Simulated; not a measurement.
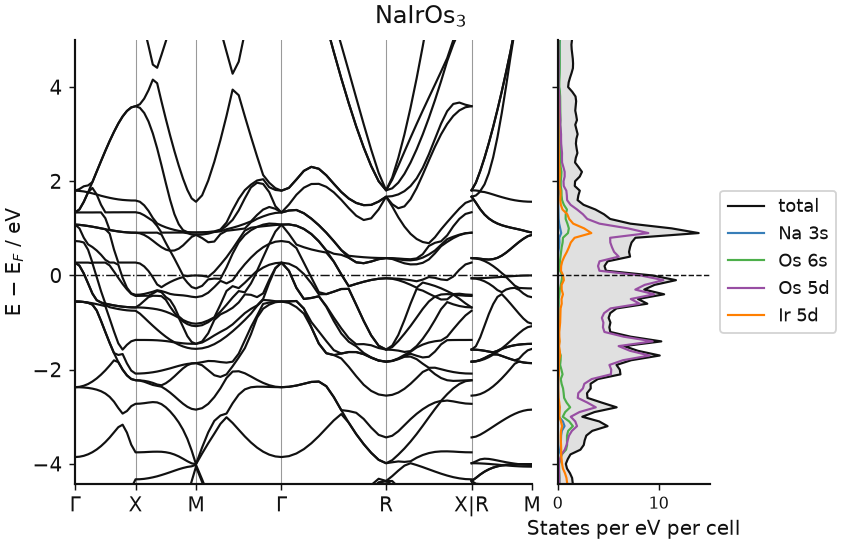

Band structure and density of states. Energies are counted from the Fermi level. The partial curves are projected on Löwdin-orthogonalised atomic shells.

System: NaIrOs₃, space group Pm-3m, 5 atoms in the cell.

```yaml
crystal:
  lattice:
    - [4.76633, 0.00000, 0.00000]
    - [0.00000, 4.76633, 0.00000]
    - [0.00000, 0.00000, 4.76633]
  atoms:
    - { symbol: Na, position: [0.00000, 0.00000, 0.00000] }
    - { symbol: Os, position: [0.00000, 0.50000, 0.50000] }
    - { symbol: Os, position: [0.50000, 0.50000, 0.00000] }
    - { symbol: Os, position: [0.50000, 0.00000, 0.50000] }
    - { symbol: Ir, position: [0.50000, 0.50000, 0.50000] }
```

DFT PBE, scalar-relativistic, plane waves, PAW, no spin polarisation, 8×8×8 k mesh.

Q: Is there a gap at the Fermi level?

A: A metal: bands cross the Fermi level along this path.

Q: What is the density of states at the Fermi level?

A: The density of states at the Fermi level isn't well fixed here: it changes fast, and within 0.3 eV it runs from 4.6 to 12 per eV and cell.

Q: Which states dominate at the Fermi level?

A: By projected weight, the states within 0.3 eV of the Fermi level are Os 5d almost alone.

The structure is an invented one, so it need not be a known or stable phase. Spin-orbit coupling is left out, which matters for Ir and Os. The run has no spin polarisation, and a density of states this high at the Fermi level may favour a magnetic state.

The PBE single point behind this (5 atoms in its input) took 79 s of wall time on one thread of Arm Neoverse V2, with a peak memory of 0.52 GiB. The command was `dft run input.yaml --threads 1 --pin off --max-ram 2048MiB --backend cpu --events-out ev --progress --plain --runs-dir out`. The host was shared with other jobs. The program was a development build.
